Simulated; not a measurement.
# How phonons limit the conductivity of Al

Aluminum (Al, space group Fm3̄m, No. 225), a = 4.044 Å. Computed with PBE: phonons by linear response on 6 × 6 × 6 wavevectors and couplings interpolated to a 24 × 24 × 24 mesh, at the computed lattice constants.

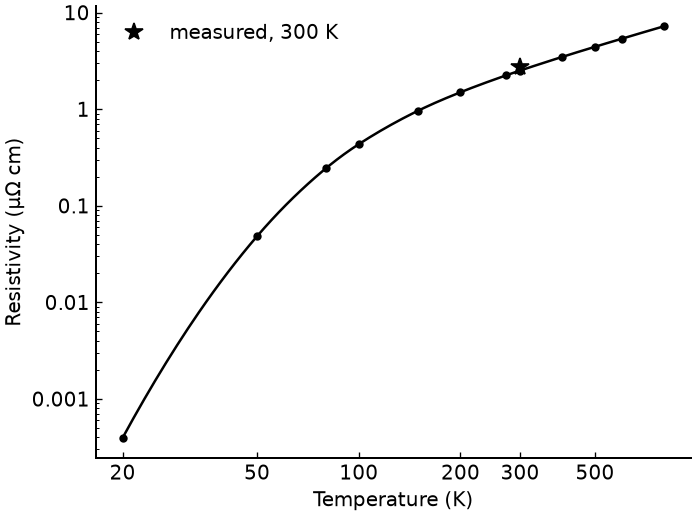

At 300 K scattering by phonons gives 2.51 μΩ cm. The measured resistivity of Al is 2.73 μΩ cm, so the calculation is 8 % too low. Above room temperature the resistivity rises as T to the power 1.08, almost in proportion to T. Between the two finest meshes of electron states the value at 300 K still changes by 8 %. Impurities, defects and surfaces, which add to the resistivity of a real sample, are left out.

Cost of the run (DFPT phonons and electron-phonon coupling, PBE, Al, 1 atom, k-mesh 18×18×18, cutoff 420 eV, q-mesh 6×6×6, dense mesh 24×24×24): 8.7 min of wall time on 4 threads of Intel Xeon Platinum 8375C at 2.90GHz (Ice Lake), shared host.
